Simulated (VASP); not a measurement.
# Mg: structure and properties in VASP, part 3 of 5

Wanted: the relaxed cell of Mg and its properties. The start is a computed cell from the Materials Project.

VASP 6.6.1; vdW-DF-cx; plane waves and PAW (Mg).

So far. Step 5 (Bands along the symmetry lines (vdW-DF-cx)): Of the bands kept, 4 cross the Fermi level on this path.

### Step 6. Total and projected DOS (vdW-DF-cx)

A density of states needs more k-points than a total energy; ISMEAR = -5 takes tetrahedra, and LORBIT projects the states on the PAW spheres. The mesh is finer than in the run before.

The input, INCAR:

```
SYSTEM = Mg
PREC = Accurate
ENCUT = 400
EDIFF = 1E-06
NELM = 100
ISMEAR = -5
SIGMA = 0.05
LREAL = .FALSE.
ALGO = Normal
GGA = CX
AGGAC = 0
LUSE_VDW = .TRUE.
LASPH = .TRUE.
NBANDS = 18
LORBIT = 11
LWAVE = .FALSE.
LCHARG = .FALSE.
KPAR = 2
NEDOS = 2001
```

The input, POSCAR:

```
Mg
1.0
    3.1443678807      0.0000000000      0.0000000000
   -1.5721839403      2.7231024635      0.0000000000
    0.0000000000      0.0000000000     10.7554238038
Mg
4
Direct
    0.6666666667      0.3333333333      0.7500000000
    0.0000000000      0.0000000000      0.5000000000
    0.3333333333      0.6666666667      0.2500000000
    0.0000000000      0.0000000000      0.0000000000
```

The input, KPOINTS:

```
Automatic mesh
0
Gamma
10 10 3
0 0 0
```

PAW data sets: Mg (PBE family, release 64).

Launch:

```bash
mpirun -np 2 vasp_std
```

What it wrote:

```text
[... set-up lines as in an earlier step ...]
 entering main loop
       N       E                     dE             d eps       ncg     rms          rms(c)
DAV:   1     0.808765216123E+01    0.80877E+01   -0.20070E+03  1016   0.248E+02
DAV:   2    -0.348174823834E+00   -0.84358E+01   -0.80841E+01  1324   0.422E+01
DAV:   3    -0.587975724895E+00   -0.23980E+00   -0.23732E+00  1262   0.493E+00
DAV:   4    -0.589242666078E+00   -0.12669E-02   -0.12802E-02  1262   0.423E-01
DAV:   5    -0.589255507900E+00   -0.12842E-04   -0.12869E-04  1266   0.442E-02    0.137E+00
DAV:   6    -0.610159717299E+00   -0.20904E-01   -0.43789E-03  1204   0.292E-01    0.894E-01
DAV:   7    -0.623980686849E+00   -0.13821E-01   -0.16209E-02  1070   0.592E-01    0.515E-02
DAV:   8    -0.624030978292E+00   -0.50291E-04   -0.13520E-04  1240   0.423E-02    0.906E-03
DAV:   9    -0.624041250285E+00   -0.10272E-04   -0.27273E-06  1220   0.709E-03    0.226E-03
DAV:  10    -0.624040760456E+00    0.48983E-06   -0.19656E-07   740   0.177E-03
   1 F= -.62404076E+00 E0= -.62404076E+00  d E =0.000000E+00
 -----------------------------------------------------------------------------
|                                                                             |
|           W    W    AA    RRRRR   N    N  II  N    N   GGGG   !!!           |
|           W    W   A  A   R    R  NN   N  II  NN   N  G    G  !!!           |
|           W    W  A    A  R    R  N N  N  II  N N  N  G       !!!           |
|           W WW W  AAAAAA  RRRRR   N  N N  II  N  N N  G  GGG   !            |
|           WW  WW  A    A  R   R   N   NN  II  N   NN  G    G                |
|           W    W  A    A  R    R  N    N  II  N    N   GGGG   !!!           |
|                                                                             |
|     Tetrahedron method does not include variations of the Fermi             |
|     occupations, so forces and stress will be inaccurate. We suggest        |
|     using a different smearing scheme ISMEAR = 1 or 2 for metals in         |
|     relaxations.                                                            |
|                                                                             |
 -----------------------------------------------------------------------------
```

Run time: 68 s. Hardware: 2 MPI ranks of Intel Xeon Platinum 8488C (Sapphire Rapids), shared host; peak memory 0.84 GiB; 2.2 min of CPU time.

OUTCAR, selected parts (step 6):

```text
   k-points           NKPTS =     28   k-points in BZ     NKDIM =     28   number of bands    NBANDS=     18

   NELECT =       8.0000    total number of electrons

 E-fermi :   2.7048

 k-point     1 :       0.0000    0.0000    0.0000
  band No.  band energies     occupation
      1      -4.2653      2.00000
      2      -2.9720      2.00000
      3      -2.9696      2.00000
      4       0.7011      2.00000
      5       0.9491      2.24266
      6       6.8969      0.00000
      7       6.9000      0.00000
      8      14.0387      0.00000
      9      14.1555      0.00000
     10      14.1555      0.00000
    ...

Total vdW correction in eV:      3.5490347

  Total        0.1731397      0.1731397     -0.7955600      0.0000000      0.0000000      0.0000000
  in kB        3.0121902      3.0121902    -13.8407185      0.0000000      0.0000000      0.0000000
  external PRESSURE =      -2.6054461 kB  Pullay stress =       0.0000000 kB

 POSITION                                       TOTAL-FORCE (eV/Angst)
 -----------------------------------------------------------------------------------
      1.57218      0.90770      8.06657        -0.000000      0.000000     -0.000000
      0.00000      0.00000      5.37771         0.000000      0.000000     -0.000000
     -0.00000      1.81540      2.68886         0.000000     -0.000000      0.000000
      0.00000      0.00000      0.00000         0.000000      0.000000     -0.000000
 -----------------------------------------------------------------------------------
    total drift:                                0.000000     -0.000000      0.000000

  FREE ENERGIE OF THE ION-ELECTRON SYSTEM (eV)
  ---------------------------------------------------
  free  energy   TOTEN  =        -0.6240407605 eV

  energy  without entropy=       -0.6240407605  energy(sigma->0) =       -0.62404076

Total vdW correction in eV:      3.5490310

[... 7 parts as in an earlier step ...]

[... 9 further parts left out ...]
```

With tetrahedra the forces and stress of a metal are not exact derivatives of the energy.

Numbers from this step:

| Quantity | Value |
| --- | --- |
| irreducible k-points | 28 |
| free energy (TOTEN) | -0.6240 eV |
| Fermi energy | 2.705 eV |
| pressure | -0.2605 GPa |
| DOS at the Fermi level | 1.633 states/eV/cell |

The density of states has structure finer than the step of the table below, so its rows give means over 1 eV, whole bins alone (the curve runs from -8.00 to 4.60 eV). Peaks (eV: height): total 0.3: 2.63, 0.7: 2.69, 2.8: 3.15, 3.9: 2.83; Mg s 0.7: 0.188, 1.4: 0.162, 2.8: 0.244, 3.9: 0.186; Mg p 0.3: 0.227, 0.7: 0.234, 2.8: 0.250, 3.9: 0.233; Mg d 0.7: 0.0556, 1.4: 0.0656, 2.8: 0.106, 3.9: 0.119.

States under -8.0 eV and over 4.6 eV are left out. Table of density of states by energy, zero at the Fermi level; means over each step; values in states/eV/cell:

```
energy (eV)  total    Mg s     Mg p     Mg d
         -7  0.116  0.0197   5.8e-4        0
         -6  0.582  0.0922  0.00955        0
         -5  0.896   0.128   0.0278  0.00102
         -4   1.10   0.139   0.0499  0.00269
         -3   1.36   0.141   0.0842  0.00574
         -2   1.62   0.130    0.128   0.0103
         -1   1.67   0.102    0.156   0.0161
          0   1.70   0.123    0.146   0.0285
          1   1.86   0.131    0.161   0.0407
          2   1.85   0.104    0.164   0.0564
          3   2.16   0.134    0.188   0.0766
          4   2.19   0.137    0.191   0.0933
```

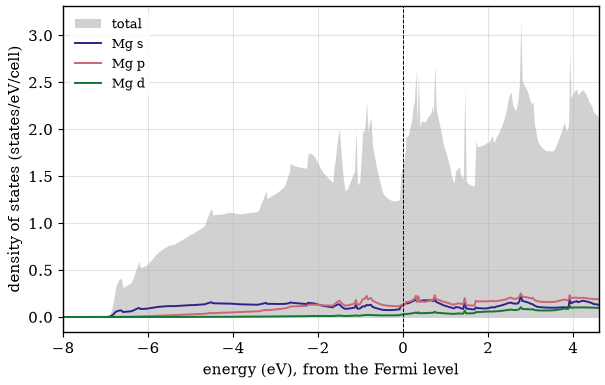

Density of states, plotted against energy.

The finer mesh and the other smearing move the Fermi level by +0.09 eV from the 7×7×2 run, one measure of the sampling error in the zero of the bands above.

### Step 7. Zone-centre phonons (vdW-DF-cx)

Zone-centre modes test whether the atoms sit at a minimum within this cell. IBRION = 6 takes the force constants from differences of forces between displaced cells, so the forces must be tight.

The input, INCAR:

```
SYSTEM = Mg
PREC = Accurate
ENCUT = 400
EDIFF = 1E-08
NELM = 100
ISMEAR = 1
SIGMA = 0.2
LREAL = .FALSE.
ALGO = Normal
GGA = CX
AGGAC = 0
LUSE_VDW = .TRUE.
LASPH = .TRUE.
NBANDS = 10
LORBIT = 11
LWAVE = .FALSE.
LCHARG = .FALSE.
KPAR = 2
IBRION = 6
NFREE = 2
POTIM = 0.015
ISIF = 2
NSW = 1
```

POSCAR is that of step 6.

The input, KPOINTS:

```
Automatic mesh
0
Gamma
14 14 4
0 0 0
```

Launch:

```bash
mpirun -np 2 vasp_std
```

What it wrote:

```text
[... set-up lines as in an earlier step ...]
 entering main loop
       N       E                     dE             d eps       ncg     rms          rms(c)
DAV:   1     0.781510948974E+01    0.78151E+01   -0.22182E+03  1440   0.454E+02
DAV:   2    -0.398083642587E+00   -0.82132E+01   -0.78379E+01  1982   0.502E+01
DAV:   3    -0.592991694818E+00   -0.19491E+00   -0.19296E+00  1948   0.656E+00
DAV:   4    -0.594131631353E+00   -0.11399E-02   -0.11395E-02  1872   0.532E-01
DAV:   5    -0.594139639816E+00   -0.80085E-05   -0.80085E-05  1760   0.448E-02    0.135E+00
DAV:   6    -0.615117883817E+00   -0.20978E-01   -0.45948E-03  1742   0.518E-01    0.881E-01
DAV:   7    -0.629715269909E+00   -0.14597E-01   -0.16930E-02  1524   0.105E+00    0.499E-02
DAV:   8    -0.629717483346E+00   -0.22134E-05   -0.73973E-05  1844   0.597E-02    0.872E-03
DAV:   9    -0.629720036291E+00   -0.25529E-05   -0.25024E-06  1762   0.118E-02    0.184E-03
DAV:  10    -0.629720189937E+00   -0.15365E-06   -0.14627E-07  1810   0.280E-03    0.358E-04
DAV:  11    -0.629720153981E+00    0.35956E-07   -0.77673E-09  1268   0.532E-04    0.102E-04
DAV:  12    -0.629720162497E+00   -0.85152E-08   -0.77852E-10   942   0.155E-04
   1 F= -.62972016E+00 E0= -.63121874E+00  d E =0.449572E-02
 Found     4 degrees of freedom:
 Finite differences POTIM= 0.01500 DOF=   4
 bond charge predicted
       N       E                     dE             d eps       ncg     rms          rms(c)
DAV:   1    -0.629636537816E+00    0.83616E-04   -0.66189E-03  6050   0.542E-01    0.158E-02
DAV:   2    -0.629648662161E+00   -0.12124E-04   -0.25127E-05  7648   0.365E-02    0.105E-02
DAV:   3    -0.629656229314E+00   -0.75672E-05   -0.64432E-06  7080   0.164E-02    0.994E-04
DAV:   4    -0.629656208338E+00    0.20976E-07   -0.33021E-08  7382   0.102E-03    0.455E-04
DAV:   5    -0.629656200267E+00    0.80714E-08   -0.66569E-09  5302   0.381E-04
   2 F= -.62965620E+00 E0= -.63115472E+00  d E =0.449556E-02
[...]
3 F= -.62965620E+00 E0= -.63115472E+00  d E =0.449556E-02
[...]
4 F= -.62945621E+00 E0= -.63095205E+00  d E =0.448750E-02
[...]
5 F= -.62945622E+00 E0= -.63095205E+00  d E =0.448748E-02
[...]
6 F= -.62964940E+00 E0= -.63114790E+00  d E =0.449550E-02
[...]
7 F= -.62964940E+00 E0= -.63114790E+00  d E =0.449550E-02
[...]
8 F= -.62946144E+00 E0= -.63095741E+00  d E =0.448791E-02
 Finite differences progress:
  Degree of freedom:   4/  4
  Displacement:        1/  2
  Total:               7/  8
 bond charge predicted
       N       E                     dE             d eps       ncg     rms          rms(c)
DAV:   1    -0.629567408951E+00   -0.10596E-03   -0.47702E-02  1822   0.113E+00    0.408E-02
DAV:   2    -0.629449328764E+00    0.11808E-03   -0.17838E-03  1988   0.187E-01    0.183E-02
DAV:   3    -0.629453801457E+00   -0.44727E-05   -0.69001E-05  2148   0.476E-02    0.107E-02
DAV:   4    -0.629460076684E+00   -0.62752E-05   -0.12781E-05  2120   0.170E-02    0.424E-03
DAV:   5    -0.629461437350E+00   -0.13607E-05   -0.23422E-06  2038   0.916E-03    0.540E-04
DAV:   6    -0.629461430385E+00    0.69653E-08   -0.23750E-08  2148   0.915E-04
   9 F= -.62946143E+00 E0= -.63095740E+00  d E =0.448791E-02
 Finite differences progress:
  Degree of freedom:   4/  4
  Displacement:        2/  2
  Total:               8/  8
```

Elapsed: 9.8 min, on 2 MPI ranks; peak memory 1.1 GiB; 20 min of CPU time.

OUTCAR, selected parts (step 7):

```text
   k-points           NKPTS =     72   k-points in BZ     NKDIM =     72   number of bands    NBANDS=     10

   NELECT =       8.0000    total number of electrons

 E-fermi :   2.5850

 k-point     1 :       0.0000    0.0000    0.0000
  band No.  band energies     occupation
      1      -4.2655      2.00000
      2      -2.9820      2.00000
      3      -2.9596      2.00000
      4       0.6998      2.00000
      5       0.9506      2.00000
      6       6.8938      0.00000
      7       6.9033      0.00000
      8      14.0382      0.00000
      9      14.1562      0.00000
     10      14.1562      0.00000

Total vdW correction in eV:      3.5499804

  Total        0.4179920      0.4179920     -1.0339829      0.0000000      0.0000000      0.0000000
  in kB        7.2719971      7.2719971    -17.9886701      0.0000000      0.0000000      0.0000000
  external PRESSURE =      -1.1482253 kB  Pullay stress =       0.0000000 kB

 POSITION                                       TOTAL-FORCE (eV/Angst)
 -----------------------------------------------------------------------------------
      1.57218      0.90770      8.06657         0.000000      0.000000     -0.017033
      0.00000      0.00000      5.36271        -0.000000      0.000000      0.034519
     -0.00000      1.81540      2.68886         0.000000     -0.000000     -0.017735
      0.00000      0.00000      0.00000        -0.000000      0.000000      0.000248
 -----------------------------------------------------------------------------------
    total drift:                               -0.000000     -0.000000      0.000008

  FREE ENERGIE OF THE ION-ELECTRON SYSTEM (eV)
  ---------------------------------------------------
  free  energy   TOTEN  =        -0.6294614304 eV

  energy  without entropy=       -0.6339493395  energy(sigma->0) =       -0.63095740

Total vdW correction in eV:      3.5499804

 Eigenvectors and eigenvalues of the dynamical matrix
 ----------------------------------------------------

   1 f  =    6.827355 THz    42.897537 2PiTHz  227.736049 cm-1    28.235659 meV
             X         Y         Z           dx          dy          dz
      1.572184  0.907701  8.066568     0.000000   -0.000000   -0.500011
      0.000000  0.000000  5.377712     0.000000    0.000000    0.499989
     -0.000000  1.815402  2.688856     0.000000   -0.000000   -0.500011
      0.000000  0.000000  0.000000    -0.000000    0.000000    0.499989

   2 f  =    4.888273 THz    30.713922 2PiTHz  163.055220 cm-1    20.216262 meV
             X         Y         Z           dx          dy          dz
      1.572184  0.907701  8.066568    -0.000000   -0.000000   -0.707107
      0.000000  0.000000  5.377712     0.000000    0.000000   -0.000000
     -0.000000  1.815402  2.688856    -0.000000    0.000000    0.707107
      0.000000  0.000000  0.000000    -0.000000   -0.000000    0.000000

   3 f  =    4.792842 THz    30.114317 2PiTHz  159.872015 cm-1    19.821595 meV
             X         Y         Z           dx          dy          dz
      1.572184  0.907701  8.066568     0.000000   -0.000000    0.000000
      0.000000  0.000000  5.377712    -0.000000    0.000000    0.707107
     -0.000000  1.815402  2.688856     0.000000   -0.000000    0.000000
      0.000000  0.000000  0.000000    -0.000000    0.000000   -0.707107

   4 f  =    3.442645 THz    21.630776 2PiTHz  114.834274 cm-1    14.237629 meV
             X         Y         Z           dx          dy          dz
      1.572184  0.907701  8.066568     0.435190    0.246246   -0.000000
      0.000000  0.000000  5.377712    -0.435142   -0.246219   -0.000000
     -0.000000  1.815402  2.688856     0.435190    0.246246    0.000000
      0.000000  0.000000  0.000000    -0.435142   -0.246219    0.000000

   5 f  =    3.442645 THz    21.630776 2PiTHz  114.834274 cm-1    14.237629 meV
             X         Y         Z           dx          dy          dz
      1.572184  0.907701  8.066568    -0.246246    0.435190    0.000000
      0.000000  0.000000  5.377712     0.246219   -0.435142    0.000000
     -0.000000  1.815402  2.688856    -0.246246    0.435190   -0.000000
      0.000000  0.000000  0.000000     0.246219   -0.435142    0.000000

   6 f  =    2.597849 THz    16.322764 2PiTHz   86.654902 cm-1    10.743834 meV
             X         Y         Z           dx          dy          dz
      1.572184  0.907701  8.066568     0.000000    0.000000   -0.000000
      0.000000  0.000000  5.377712    -0.615416   -0.348229   -0.000000
     -0.000000  1.815402  2.688856    -0.000000    0.000000   -0.000000
      0.000000  0.000000  0.000000     0.615416    0.348229   -0.000000

   7 f  =    2.597849 THz    16.322764 2PiTHz   86.654902 cm-1    10.743834 meV
             X         Y         Z           dx          dy          dz
      1.572184  0.907701  8.066568     0.000000   -0.000000    0.000000
      0.000000  0.000000  5.377712    -0.348229    0.615416    0.000000
     -0.000000  1.815402  2.688856    -0.000000    0.000000    0.000000
      0.000000  0.000000  0.000000     0.348229   -0.615416   -0.000000

   8 f  =    2.351307 THz    14.773698 2PiTHz   78.431163 cm-1     9.724220 meV
             X         Y         Z           dx          dy          dz
      1.572184  0.907701  8.066568    -0.615416   -0.348229   -0.000000
      0.000000  0.000000  5.377712    -0.000000    0.000000    0.000000
     -0.000000  1.815402  2.688856     0.615416    0.348229    0.000000
      0.000000  0.000000  0.000000     0.000000   -0.000000   -0.000000

   9 f  =    2.351307 THz    14.773698 2PiTHz   78.431163 cm-1     9.724220 meV
             X         Y         Z           dx          dy          dz
      1.572184  0.907701  8.066568    -0.348229    0.615416   -0.000000
      0.000000  0.000000  5.377712    -0.000000    0.000000    0.000000
     -0.000000  1.815402  2.688856     0.348229   -0.615416    0.000000
      0.000000  0.000000  0.000000     0.000000   -0.000000   -0.000000

  10 f/i=    0.000148 THz     0.000928 2PiTHz    0.004925 cm-1     0.000611 meV
             X         Y         Z           dx          dy          dz
      1.572184  0.907701  8.066568    -0.000000   -0.000000    0.499989
      0.000000  0.000000  5.377712    -0.000000   -0.000000    0.500011
     -0.000000  1.815402  2.688856    -0.000000   -0.000000    0.499989
      0.000000  0.000000  0.000000    -0.000000   -0.000000    0.500011

  11 f/i=    0.000193 THz     0.001210 2PiTHz    0.006422 cm-1     0.000796 meV
             X         Y         Z           dx          dy          dz
      1.572184  0.907701  8.066568    -0.027206   -0.499231   -0.000000
      0.000000  0.000000  5.377712    -0.027209   -0.499287   -0.000000
     -0.000000  1.815402  2.688856    -0.027206   -0.499231   -0.000000
      0.000000  0.000000  0.000000    -0.027209   -0.499287   -0.000000

  12 f/i=    0.000193 THz     0.001210 2PiTHz    0.006422 cm-1     0.000796 meV
             X         Y         Z           dx          dy          dz
      1.572184  0.907701  8.066568     0.499231   -0.027206    0.000000
      0.000000  0.000000  5.377712     0.499287   -0.027209    0.000000
     -0.000000  1.815402  2.688856     0.499231   -0.027206    0.000000
      0.000000  0.000000  0.000000     0.499287   -0.027209    0.000000

 ELASTIC MODULI CONTR FROM IONIC RELAXATION (kBar)
 Direction    XX          YY          ZZ          XY          YZ          ZX
 --------------------------------------------------------------------------------
 XX         -19.7849     19.7849     -0.0000     -0.0000      0.0000      0.0000
 YY          19.7849    -19.7849      0.0000     -0.0000     -0.0000      0.0000
 ZZ          -0.0000      0.0000     -0.0000     -0.0000     -0.0000      0.0000
 XY          -0.0000     -0.0000     -0.0000    -19.7849      0.0000      0.0000
 YZ           0.0000     -0.0000     -0.0000      0.0000     -0.0000      0.0000
 ZX           0.0000      0.0000      0.0000      0.0000      0.0000      0.0000
 --------------------------------------------------------------------------------

[... 7 parts as in an earlier step ...]

[... 9 further parts left out ...]
```

CONTCAR:

```
Mg
   1.00000000000000
     3.1443678807000000    0.0000000000000000    0.0000000000000000
    -1.5721839403000000    2.7231024635000001    0.0000000000000000
     0.0000000000000000    0.0000000000000000   10.7554238037999994
  Mg
     4
Direct
     0.6666666667000030    0.3333333332999970    0.7500000000000000
     0.0000000000000000    0.0000000000000000    0.4986053548169158
     0.3333333332999970    0.6666666667000030    0.2500000000000000
     0.0000000000000000    0.0000000000000000    0.0000000000000000
```

The last energy, forces, stress and levels in OUTCAR belong to the last displaced cell, not to the cell of POSCAR.

This step gave:

```yaml
bands: 10
irreducible_k_points: 72
pressure_of_the_cell: -0.1161 GPa
largest_force_of_the_cell: 0 eV/Å
```

Modes at Γ:

```
mode  frequency (cm⁻¹)  symmetry
   1               0.0  acoustic
   2               0.0  acoustic
   3               0.0  acoustic
   4              78.4       E2g
   5              78.4       E2g
   6              86.7       E2u
   7              86.7       E2u
   8             114.8       E1u
   9             114.8       E1u
  10             159.9        Bu
  11             163.1        Bg
  12             227.7       A2u
```

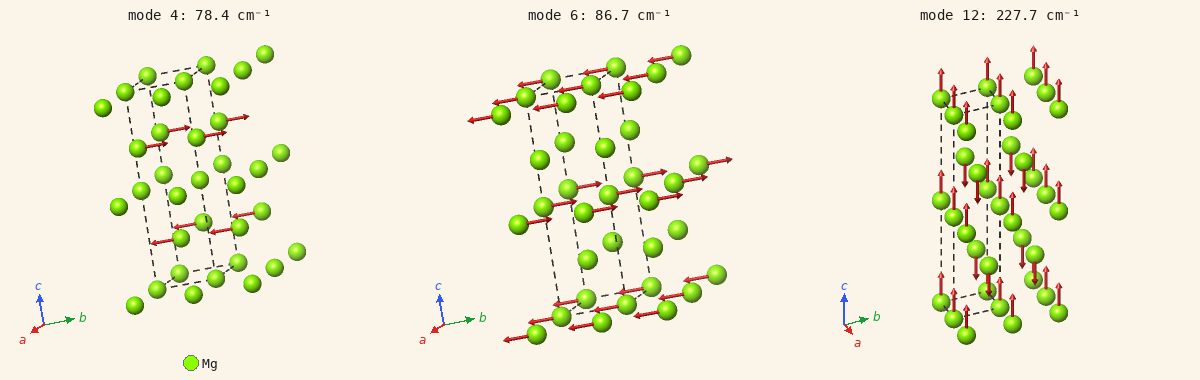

Displacement patterns of modes 4, 6 and 12 at Γ; arrows are exaggerated. 2×2×1 cells are drawn. Some periodic images of atoms are drawn too.

The three acoustic modes come out at zero, and all others are real. By the characters of their eigenvectors the optical modes sort into (cm⁻¹) Raman active: E2g 78; infrared active: E1u 115, A2u 228; silent: E2u 87, Bu 160, Bg 163. B labels carry no number here, since it depends on the setting of the axes. With a centre of inversion no mode is active in both.

(Continued in part 4 of 5.)

[Lines on the potential files, build, host, timing and source positions are cut from VASP's logs without a mark.]

[Logs are printed without paths, hosts, clocks, repeated set-up lines and the standing remarks that a program may print on its own settings, such as how far it seeks lower states.]

[Hosts, paths, dates, database ids (printed as entryN), source tags and the programs' standing remarks are cut or masked in the printed files.]

[A measured line is paired with the nearest computed mode of its activity, which favours agreement.]

[In band tables of VASP the shares of atoms and orbitals are scaled to a sum of 1 inside the atoms' spheres.]
